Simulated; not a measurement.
**G0W0 on several functionals: Si3N4 (I-43d)**

How much of the starting functional survives in the G0W0 gap of Si3N4 (I-43d)?

Program: an electronic-structure code. Level of theory: G0W0 on several functionals, plane waves, PAW. Results are calculated unless marked as measured.

In doubt: masses and optical values from hybrid runs of this build are listed as unsure (steps 3, 4), which bears on the screening that GW takes from such a start.

### 1. Set-up

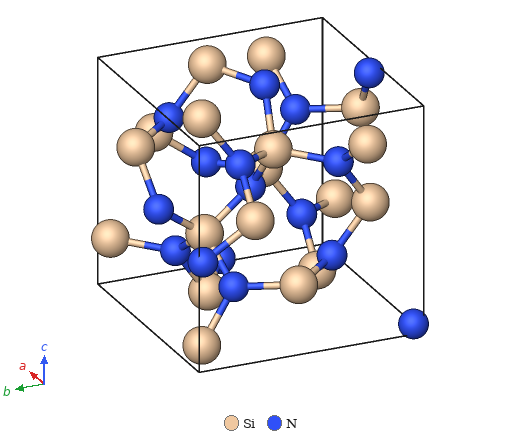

The starting structure, seen from a free direction (silicon light orange, nitrogen blue). This picture shows the conventional cell, with its axes. Bonds to atoms that aren't drawn are left out. Some periodic images of atoms are drawn too.

Coordinates:

```xyz
14
Lattice="-3.2374 3.2374 3.2374 3.2374 -3.2374 3.2374 3.2374 3.2374 -3.2374" Properties=species:S:1:pos:R:3 pbc="T T T"
Si    2.4280    3.2374   -1.6187
Si   -1.6187    2.4280    3.2374
Si    0.8093    3.2374    1.6187
Si    1.6187    0.8093    3.2373
Si    3.2374   -1.6187    2.4280
Si    3.2374    1.6187    0.8093
N     1.8220    1.8220    1.8220
N     0.2033   -0.2033    3.0340
N     1.4154    4.6527   -1.4154
N     3.0340    0.2033   -0.2033
N    -1.4154    1.4154    4.6527
N     0.2033    0.2033    0.2033
N     4.6527   -1.4154    1.4154
N    -0.2033    3.0340    0.2033
```

The cell and positions come from the Crystallography Open Database and are kept as given unless a step says otherwise. This is not the form that Si3N4 usually takes at ambient conditions. The default PAW set here is soft_2. Its files were made with PBE.

### 2. G0W0 on PBE

G0W0 replaces the xc potential by the self-energy, built once from these orbitals. Only a window of levels is corrected, while the sums run over the empty bands that the input names.

This step: G0W0 on PBE, plane waves, PAW.

File input.yaml:

```yaml
crystal:
  lattice:
    - [-3.23735, 3.23735, 3.23735]
    - [3.23735, -3.23735, 3.23735]
    - [3.23735, 3.23735, -3.23735]
  atoms:
    - { symbol: Si, position: [0.25, 0.125, 0.875] }
    - { symbol: Si, position: [0.875, 0.25, 0.125] }
    - { symbol: Si, position: [0.75, 0.375, 0.625] }
    - { symbol: Si, position: [0.625, 0.75, 0.375] }
    - { symbol: Si, position: [0.125, 0.875, 0.25] }
    - { symbol: Si, position: [0.375, 0.625, 0.75] }
    - { symbol: "N", position: [0.5628, 0.5628, 0.5628] }
    - { symbol: "N", position: [0.4372, 0.5, 0.0] }
    - { symbol: "N", position: [0.5, 0.0, 0.9372] }
    - { symbol: "N", position: [0.0, 0.4372, 0.5] }
    - { symbol: "N", position: [0.9372, 0.5, 0.0] }
    - { symbol: "N", position: [0.0628, 0.0628, 0.0628] }
    - { symbol: "N", position: [0.0, 0.9372, 0.5] }
    - { symbol: "N", position: [0.5, 0.0, 0.4372] }
kpoints:
  mp_grid: { grid: [4, 4, 4] }
hamiltonian:
  xc: pbe
scf:
  occupations: { method: fixed }
gw:
  n_empty_bands: 566
  ecut_chi: 150.0
  qp_bands: [v4, c4]
  qp_kpoints: band_edges
  screening: { model: contour_deformation }
```

On the command line:

```
> dft run input.yaml --threads 3 --pin off --max-ram 64512MiB --backend cuda --events-out ev --progress --plain --runs-dir out --devices 1 --max-vram 24GiB  # rebuilt from the run's record
```

Numbers of over 12 decimals in the logs are rounded to 6 here.

What it wrote:

```text
GPUs: using 1 of 1 available (devices: 1).
Engine: dft, x86_64-unknown-linux-gnu
Pseudopotentials: kind: paw
Pseudopotential: Si, paw, valence charge 4, recommended cutoff 420 eV (normal), Si.paw
Pseudopotential: N, paw, valence charge 5, recommended cutoff 420 eV (normal), N.paw
Functional definition: PBE
  parameter kappa = 0.804
  parameter beta = 0.066725
  exchange = pbe_x(kappa = kappa, mu = beta*pi^2/3)
  correlation = pbe_c(beta = beta)
device memory: the entry about to start is reckoned to put 2.5 GiB on a device that reports 67.1 GiB free (of which the cap on the GPU budget leaves the run 24.0 GiB)
GPU FFT provider: cuFFT
GPU libraries: cuBLAS 13.8.1, cuFFT 12.4.0, cuSOLVER 12.3.2
Crystal: 14 atoms, lattice volume = 135.715 Å³
Basis set: ecut = 420 eV, 2659 PW (Γ)
Bands: 46, of which v1, the nominal top of the filled ones, is band 32 counted from 1 (31 counted from 0)
Symmetry: 24 space group operations
Space group: I-43d (ITA 220), of the structure as read, at distance tolerance 5.1e-5 Å
k-points: 8 of 64 (time reversal used)
Non-local potential: Si, projectors of the file, l = 0: 2, l = 1: 2, l = 2: 2
Non-local potential: N, projectors of the file, l = 0: 2, l = 1: 2, l = 2: 1
PAW form: soft (Blöchl's): semilocal exchange-correlation on the pseudo side does not see the compensation charge
PAW one-centre angular grid: Si, 110 points (default); XC on 64 Gauss nodes
PAW one-centre angular grid: N, 110 points (default); XC on 64 Gauss nodes
Initial density: superposition of atomic densities (neutral atoms: chi_scale 0, normalization atom), corrected by the library's trained network
Initial wavefunctions: pseudopotential atomic-orbital guess
GPU buffer pool allocated for 64000 grid points (all kernels)
GPU transforms: local potential and band sums: pruned to the plane-wave sphere, on 40×40×40
Functional: x = pbe(κ = 0.804, μ = 0.219515), c = pbe(β = 0.066725)
SCF iter   1: F=—  HF=-6900.411869 eV  |F-HF|=—  |Δ(HF+E_count)|=         —  Δρ=2.55e-3  dr2=4.33e-3  ethr=1.77e-3  ⟨swp⟩=5.0  Hψ=1546  notcnv=0  defer=84
preconditioner: auto → Resta (q_TF=auto, 2.407 Å⁻¹)  ε∞=4.3  [insulator: Δε(μ)=4.105 eV  Ē_g=14.123 eV  n_scr=42 (ndim 8)  ℏωp=25.5 eV  f_vac=0.000  ε∞_Penn≈4.3]
SCF iter   2: F=—  HF=-6900.412139 eV  |F-HF|=—  |Δ(HF+E_count)|=   2.70e-4  Δρ=1.28e-3  dr2=8.26e-4  ethr=6.76e-6  ⟨swp⟩=2.1  Hψ=647  notcnv=0  defer=92
SCF iter   3: F=—  HF=-6900.412639 eV  |F-HF|=—  |Δ(HF+E_count)|=   5.00e-4  Δρ=3.48e-4  dr2=7.74e-5  ethr=1.29e-6  ⟨swp⟩=3.0  Hψ=592  notcnv=0  defer=92
SCF iter   4: F=—  HF=-6900.412680 eV  |F-HF|=—  |Δ(HF+E_count)|=   4.14e-5  Δρ=4.78e-5  dr2=1.39e-6  ethr=1.21e-7  ⟨swp⟩=2.0  Hψ=550  notcnv=0  defer=75
iter 5 did not close the SCF: its close was put off for the readings that it lacked (scf_convergence_deferred on its scf_iter line)
SCF iter   5: F=-6900.412682 eV  HF=-6900.412682 eV  |F-HF|=2.75e-8  |Δ(HF+E_count)|=   1.26e-6  Δρ=5.48e-6  dr2=3.14e-8  ethr=2.17e-9  ⟨swp⟩=3.0  Hψ=592  notcnv=0  defer=75
SCF iter   6: F=-6900.412682 eV  HF=-6900.412682 eV  |F-HF|=2.61e-9  |Δ(HF+E_count)|=   2.85e-8  Δρ=1.79e-6  dr2=3.37e-9  ethr=4.91e-11  ⟨swp⟩=10.6  Hψ=1960  notcnv=0
SCF 1 converged in 6 iterations: F = -6900.412682 eV  dr2 = 3.37e-9
  greatest PAW one-centre occupation: 0.788 electrons in one spin orbital (limit 2), on the N atom at site 10 (counted from 0), in its partial waves of l = 0
device memory: the entry about to start is reckoned to put 3.2 GiB on a device that reports 67.0 GiB free (of which the cap on the GPU budget leaves the run 24.0 GiB)
NSCF: frozen V_eff on 8 k-points
the band table was solved once the SCF had ended and its energy, with any forces and stress, was formed, with the checks that follow a solve (1495 applications of the Hamiltonian). They found nothing against the state; the energy, forces and stress were not computed again (output.eigenvalues in the input reference)
device memory: the entry about to start is reckoned to put 7.8 GiB on a device that reports 67.1 GiB free (of which the cap on the GPU budget leaves the run 24.0 GiB)
NSCF: frozen V_eff on 8 k-points
device memory: the entry about to start is reckoned to put 8.5 GiB on a device that reports 71.0 GiB free (of which the cap on the GPU budget leaves the run 24.0 GiB)
NSCF: frozen V_eff on 8 k-points
G₀W₀ screening: q 1/8
[... further progress lines ...]
SCF converged after 6 iterations
Free energy (F): -6900.412682 eV
Harris-Foulkes:  -6900.412682 eV  (|F-HF|=2.61e-9)
Internal energy: -6900.412682 eV  (E = F + TS)
E sigma→0 (E₀):  -6900.412682 eV
Fermi energy:    9.319223 eV
--- Per-component energies (eV) ---
  E_band       = 139.055625
  E_kinetic    = 1349.083871
  E_local      = -1753.228419  (includes V_loc(G=0)·N_el)
  E_nonlocal   = 508.314196
  E_hartree    = 559.910206
  E_xc         = -826.442598
  E_vxc        = -911.602360  (∫ρ·V_xc dr)
  E_paw        = -4099.748201  (= ΣΔE_a)
  E_vpaw       = -173.332044  (= ΣTr[D̂ρ^β])
  E_aug_tail   = 0.000836  (compensation charges beyond the density's cutoff)
  E_ewald      = -2638.302572
  E_smearing   = -0.000000  (= −TS)
  E_closure    = -0.000000  (closes the sum)
  Σ components = -6900.412682   (vs F -6900.412682, Δ=0.00e0)
--- Band table (eV; the first three rows and the last of 8) ---
  k-point 0: bands = [... 28 lower, 9.1737, 9.1737, 9.1737, 9.2698, 13.9743, 13.9743, 14.0008, 14.0036, ... 10 higher]
  k-point 1: bands = [... 28 lower, 8.4330, 8.7801, 9.2423, 9.2515, 13.5418, 13.6986, 14.4509, 14.8507, ... 10 higher]
  k-point 2: bands = [... 28 lower, 8.0605, 8.0605, 9.3192, 9.3192, 14.3113, 14.3113, 15.2699, 15.2699, ... 10 higher]
  k-point 7: bands = [... 28 lower, 7.4286, 7.4286, 8.1362, 8.1362, 14.7482, 14.7482, 14.7482, 14.7482, ... 10 higher]
--- G₀W₀: contour deformation, 6 samples at zero and on the imaginary axis and 2 off it, 64 q-points, 566 empty bands' worth ---
  eigenvalues of the whole cell's RPA ε∞ on this k-mesh (on a slab, of 1 + 4πα/V) = 4.4350, 4.4350, 4.4350; static W/v taken at q = 0 is 0.225480
  bands read: the sum over 598 bands ends inside a degenerate multiplet in 3 slots, whose members it reads at an even weight; the widest, k=7: bands 597 to 602 (counted from 1) at 2/6 each
  gw.qp_kpoints: band_edges: 8 of 8 stored k-points solved, in 1 pass; an edge of the gap read off the rows below is read off those points alone
    ik  band        ε_KS         Σx   Σc(E_QP)       V_xc       Z   E_QP_lin       E_QP  E_QP is
     0    29      9.1737   -21.7002     3.1861   -17.6385  0.7870     8.2916     8.2981  root
     0    30      9.1737   -21.7002     3.1861   -17.6385  0.7870     8.2916     8.2981  root
     0    31      9.1737   -21.7002     3.1861   -17.6385  0.7870     8.2916     8.2981  root
     0    32      9.2698   -21.7840     3.2696   -17.6235  0.7866     8.3723     8.3789  root
     0    33     13.9743    -6.8365    -4.4267   -11.8935  0.8316    14.6071    14.6045  root
     0    34     13.9743    -6.8365    -4.4267   -11.8935  0.8316    14.6071    14.6045  root
     0    35     14.0008   -11.1161    -4.5060   -16.5096  0.8140    14.8935    14.8883  root
     0    36     14.0036    -8.7910    -4.4319   -14.0050  0.8234    14.7898    14.7858  root
     1    29      8.4330   -21.2945     3.3001   -17.0406  0.7842     7.4708     7.4793  root
     1    30      8.7801   -21.3614     3.2414   -17.1897  0.7869     7.8421     7.8498  root
     1    31      9.2423   -21.7607     3.1921   -17.6979  0.7871     8.3652     8.3715  root
     1    32      9.2515   -21.7912     3.2202   -17.6948  0.7867     8.3688     8.3752  root
     1    33     13.5418    -7.5409    -4.3857   -12.5815  0.8310    14.1995    14.1968  root
     1    34     13.6986    -7.1416    -4.3749   -12.1419  0.8318    14.3263    14.3239  root
     1    35     14.4509    -8.4740    -4.5687   -13.8396  0.8235    15.2521    15.2478  root
     1    36     14.8507    -8.6783    -4.6062   -14.1195  0.8197    15.6907    15.6857  root
     2    29      8.0605   -21.2233     3.3057   -16.9358  0.7857     7.0695     7.0787  root
     2    30      8.0605   -21.2233     3.3057   -16.9358  0.7857     7.0695     7.0787  root
     2    31      9.3192   -21.8790     3.2171   -17.7947  0.7869     8.4458     8.4521  root
     2    32      9.3192   -21.8790     3.2171   -17.7947  0.7869     8.4458     8.4521  root
     2    33     14.3113    -7.3177    -4.4728   -12.4598  0.8270    14.9837    14.9806  root
     2    34     14.3113    -7.3177    -4.4728   -12.4598  0.8270    14.9837    14.9806  root
     2    35     15.2699    -9.0793    -4.7569   -14.7197  0.8168    16.1593    16.1535  root
     2    36     15.2699    -9.0793    -4.7569   -14.7197  0.8168    16.1593    16.1535  root
[...]
7    29      7.4286   -21.0560     3.5059   -16.5068  0.7804     6.3734     6.3853  root
     7    30      7.4286   -21.0560     3.5059   -16.5068  0.7804     6.3734     6.3853  root
     7    31      8.1362   -21.2054     3.4630   -16.7329  0.7814     7.1164     7.1267  root
     7    32      8.1362   -21.2054     3.4630   -16.7329  0.7814     7.1164     7.1267  root
     7    33     14.7482    -6.8128    -4.6263   -12.0995  0.8274    15.4116    15.4085  root
     7    34     14.7482    -6.8128    -4.6263   -12.0995  0.8274    15.4116    15.4085  root
     7    35     14.7482    -6.8128    -4.6263   -12.0995  0.8274    15.4116    15.4085  root
     7    36     14.7482    -6.8128    -4.6263   -12.0995  0.8274    15.4116    15.4085  root
```

Wall time 23 s (1 × NVIDIA H100 80GB HBM3 (shared by 3 runs) with 3 threads of AMD EPYC 7R13 (Zen 3), shared host); peak memory 2.3 GiB; 45 s of CPU time.

Numbers from this step:

* bands summed: 598
* RPA ε∞ on this mesh (eigenvalues): 4.435, 4.435, 4.435
* plane waves in the screening matrix: 555
* q-points in the mesh: 64
* G0W0 gap on the mesh: 5.573 eV
* k of the valence top: 0, 0, -0.5
* k of the conduction bottom: 0.25, 0.25, -0.25
* starting gap on the mesh: 4.126 eV
* Z at the valence top: 0.7869
* Z at the conduction bottom: 0.8349
* least direct G0W0 gap on the computed points: 5.822 eV

The gap on the mesh goes from 4.13 eV to 5.57 eV, a correction of +1.45 eV. Between the two edge states, bare exchange in place of the xc potential would open the gap by 9.02 eV, and correlation takes back 7.58 eV.

### 3. G0W0 on HSE06

The same correction from a different start measures what one shot leaves open.

This step: G0W0 on HSE06, plane waves, PAW.

Changes to input.yaml since step 2:

```diff
@@ -23,3 +23,3 @@
 hamiltonian:
-  xc: pbe
+  xc: hse06
 scf:
```

What it wrote:

```text
GPUs: using 1 of 1 available (devices: 1).
[...]
davidson cushion auto → on  (no smearing: the cushion is to keep the highest requested band from converging to the state above it; pin scf.eigensolver.cushion to override)
[...]
GPU FFT provider: cuFFT
GPU libraries: cuBLAS 13.8.1, cuFFT 12.4.0, cuSOLVER 12.3.2
Crystal: 14 atoms, lattice volume = 135.715 Å³
Basis set: ecut = 420 eV, 2659 PW (Γ)
Bands: 46, of which v1, the nominal top of the filled ones, is band 32 counted from 1 (31 counted from 0)
[... 1 set-up line as in the run before ...]
[...]
k-points: 8 of 64 (time reversal used)
[...]
GPU buffer pool allocated for 64000 grid points (all kernels)
[...]
SCF iter   1: F=—  HF=-6900.404791 eV  |F-HF|=—  |Δ(HF+E_count)|=         —  Δρ=2.49e-3  dr2=3.31e-3  ethr=1.77e-3  ⟨swp⟩=8.5  Hψ=1924  notcnv=0
[...]
SCF iter   2: F=-6900.408368 eV  HF=-6900.407907 eV  |F-HF|=4.60e-4  |Δ(HF+E_count)|=   3.12e-3  Δρ=1.15e-3  dr2=5.38e-4  ethr=5.18e-6  ⟨swp⟩=5.0  Hψ=1344  notcnv=0
SCF 1 stopped early in 2 iterations: F = -6900.408368 eV  dr2 = 5.38e-4
[...]
GPU FFT provider: cuFFT
GPU libraries: cuBLAS 13.8.1, cuFFT 12.4.0, cuSOLVER 12.3.2
[...]
GPU buffer pool allocated for 64000 grid points (all kernels)
[...]
Frozen-core exchange: fock
[...]
Internal energy: -6903.641346 eV  (E = F + TS)
E sigma→0 (E₀):  -6903.641346 eV
Fermi energy:    8.379488 eV
[...]
--- Band table (eV; the first three rows and the last of 8) ---
  k-point 0: bands = [... 28 lower, 8.2379, 8.2379, 8.2379, 8.3046, 14.4424, 14.4424, 14.5379, 14.5379, ... 5 higher]
  k-point 1: bands = [... 28 lower, 7.4443, 7.8097, 8.3067, 8.3073, 14.0172, 14.1596, 15.0166, 15.4338, ... 5 higher]
  k-point 2: bands = [... 28 lower, 7.0573, 7.0573, 8.3795, 8.3795, 14.8047, 14.8047, 15.9062, 15.9062, ... 5 higher]
  k-point 7: bands = [... 28 lower, 6.3631, 6.3631, 7.0927, 7.0927, 15.2720, 15.2720, 15.2720, 15.2720, ... 5 higher]
  guard bands above this table: 5 of the run's 46 bands. The solve was not asked for them (output.publish_guard_bands: true or output.eigenvalues: true publishes all)
[...]
0    29      8.2379   -21.7764     2.9027   -18.5852  0.8132     7.9488     7.9493  root
     0    30      8.2379   -21.7764     2.9027   -18.5852  0.8132     7.9488     7.9493  root
     0    31      8.2379   -21.7764     2.9027   -18.5852  0.8132     7.9488     7.9493  root
     0    32      8.3046   -21.8086     2.9771   -18.5387  0.8127     8.0113     8.0118  root
     0    33     14.4424    -6.5315    -4.2132   -11.1504  0.8528    14.8489    14.8481  root
     0    34     14.4424    -6.5315    -4.2132   -11.1504  0.8528    14.8489    14.8481  root
     0    35     14.5379    -8.4226    -4.2291   -13.1660  0.8459    15.0536    15.0523  root
     0    36     14.5379    -8.4226    -4.2291   -13.1660  0.8459    15.0536    15.0523  root
[...]
7    33     15.2720    -6.5546    -4.3846   -11.3483  0.8492    15.6820    15.6811  root
     7    34     15.2720    -6.5546    -4.3846   -11.3483  0.8492    15.6820    15.6811  root
     7    35     15.2720    -6.5546    -4.3846   -11.3483  0.8492    15.6820    15.6811  root
     7    36     15.2720    -6.5546    -4.3846   -11.3483  0.8492    15.6820    15.6811  root
[key lines of the parts left out:]
Free energy (F): -6903.641346 eV
```

The job ended after 65 s (1 × NVIDIA H100 80GB HBM3 (shared by 3 runs) with 3 threads; peak memory 2.3 GiB; 91 s of CPU time).

Numbers from this step:

```yaml
bands_summed: 598
rpa_eps_infinity_on_this_mesh_eigenvalues: 3.759, 3.759, 3.759
plane_waves_in_the_screening_matrix: 555
q_points_in_the_mesh: 64
g0w0_gap_on_the_mesh: 6.176 eV
k_of_the_valence_top: 0, 0, -0.5
k_of_the_conduction_bottom: 0.25, 0.25, -0.25
starting_gap_on_the_mesh: 5.508 eV
z_at_the_valence_top: 0.8132
z_at_the_conduction_bottom: 0.8554
least_direct_g0w0_gap_on_the_computed_points: 6.426 eV
```

Against the run with 4×4×4 mesh, 566 empty bands, screening to 150 eV on PBE, the gap moves by +0.60 eV, while the start moved by +1.38 eV.

### 4. G0W0 on PBE0

This step: G0W0 on PBE0, plane waves, PAW.

Changes to input.yaml since step 3:

```diff
@@ -23,3 +23,3 @@
 hamiltonian:
-  xc: hse06
+  xc: pbe0
 scf:
```

What it wrote:

```text
GPUs: using 1 of 1 available (devices: 1).
[...]
GPU FFT provider: cuFFT
GPU libraries: cuBLAS 13.8.1, cuFFT 12.4.0, cuSOLVER 12.3.2
Crystal: 14 atoms, lattice volume = 135.715 Å³
Basis set: ecut = 420 eV, 2659 PW (Γ)
Bands: 46, of which v1, the nominal top of the filled ones, is band 32 counted from 1 (31 counted from 0)
[... 1 set-up line as in the run before ...]
[...]
k-points: 8 of 64 (time reversal used)
[...]
0    35     14.9081    -8.4127    -4.1341   -12.7915  0.8530    15.1530    15.1527  root
     0    36     14.9081    -8.4127    -4.1341   -12.7915  0.8530    15.1530    15.1527  root
[...]
7    33     15.6422    -6.5454    -4.2827   -10.9706  0.8563    15.7849    15.7848  root
     7    34     15.6422    -6.5454    -4.2827   -10.9706  0.8563    15.7849    15.7848  root
     7    35     15.6422    -6.5454    -4.2827   -10.9706  0.8563    15.7849    15.7848  root
     7    36     15.6422    -6.5454    -4.2827   -10.9706  0.8563    15.7849    15.7848  root
[key lines of the parts left out:]
Free energy (F): -6905.262796 eV
Fermi energy:    7.984718 eV
```

Elapsed: 66 s, on 1 × NVIDIA H100 80GB HBM3 (shared by 3 runs) with 3 threads; peak memory 2.2 GiB; 89 s of CPU time.

Numbers from this step:

| Item | Value |
| --- | --- |
| bands summed | 598 |
| RPA ε∞ on this mesh (eigenvalues) | 3.584, 3.584, 3.584 |
| plane waves in the screening matrix | 555 |
| G0W0 gap on the mesh | 6.375 eV |
| k of the valence top | 0, 0, -0.5 |
| k of the conduction bottom | 0.25, 0.25, -0.25 |
| starting gap on the mesh | 6.266 eV |
| least direct G0W0 gap on the computed points | 6.626 eV |

Against the run with 4×4×4 mesh, 566 empty bands, screening to 150 eV on HSE06, the gap moves by +0.20 eV, while the start moved by +0.76 eV.

### 5. Side by side

All on the 4×4×4 mesh with 566 empty bands and screening to 150 eV. Times are wall times on 1 × NVIDIA H100 80GB HBM3 (shared by 3 runs) with 3 threads of AMD EPYC 7R13 (Zen 3), shared host, good to a factor of about two.

```tsv
start	starting gap (eV)	shift (eV)	G0W0 gap (eV)	RPA ε∞ (harmonic mean)	Z (valence, conduction)	time
PBE	4.13	+1.45	5.57	4.43	0.79, 0.83	23 s
HSE06	5.51	+0.67	6.18	3.76	0.81, 0.86	65 s
PBE0	6.27	+0.11	6.37	3.58	0.82, 0.86	66 s
```

The parts of the quasiparticle energy at the two band edges (eV; QP = start + Σx + Σc − Vxc):

```tsv
run	edge	start	Σx	Σc	Vxc	Z	QP
PBE	valence top	9.32	-21.88	3.22	-17.79	0.79	8.45
PBE	conduction bottom	13.45	-6.72	-4.36	-11.66	0.83	14.03
HSE06	valence top	8.38	-21.92	2.93	-18.71	0.81	8.10
HSE06	conduction bottom	13.89	-6.46	-4.16	-11.01	0.86	14.27
PBE0	valence top	7.98	-21.93	2.82	-19.11	0.82	7.99
PBE0	conduction bottom	14.25	-6.45	-4.07	-10.64	0.86	14.37
```

For a hybrid start, Vxc holds its share of exact exchange.

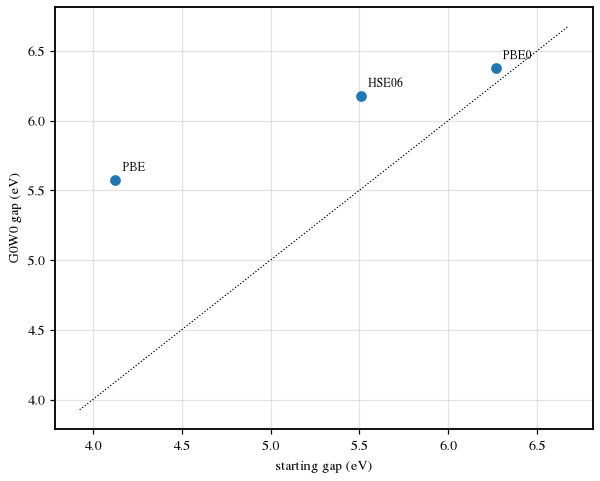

G0W0 gap against starting gap; on the dotted line the correction would vanish.

### 6. Outcome

```yaml
g0w0_pbe: 5.57 eV (start 4.13 eV)
g0w0_hse06: 6.18 eV (start 5.51 eV)
g0w0_pbe0: 6.37 eV (start 6.27 eV)
known_limits: not at the basis limit
```

**Reading.** The starting gaps span 2.14 eV and the G0W0 gaps 0.80 eV. Between PBE and PBE0, 0.80 eV of the 2.14 eV survives, 37 %. PBE0 screens less than PBE (ε∞ 3.58 against 4.43). Of the 0.80 eV by which its G0W0 gap is higher, the correlation part gives +0.68 eV, and exchange with the one-particle terms, which follow the orbitals, +0.12 eV. The smallest correction, +0.11 eV, is on PBE0, the start nearest to reproducing itself. Bands and cutoff are finite, so the gap is not at the basis limit. The miss can reach some tenths of an eV and take either sign; the mesh is an error of its own.

[Paths, hosts, dates, memory and timing lines, banners, echoed tables and standing remarks are left out of the program output.]

[Logs are printed without paths, hosts, clocks, repeated set-up lines and the standing remarks that a program may print on its own settings, such as how far it seeks lower states.]

[Runs of the session that timed out or met a known fault of the program may be left out.]

[Cells called generated may have been cut or substituted from an entry of the Crystallography Open Database or the Materials Project.]

[Hosts, paths, dates, database ids (printed as entryN), source tags and the programs' standing remarks are cut or masked in the printed files.]
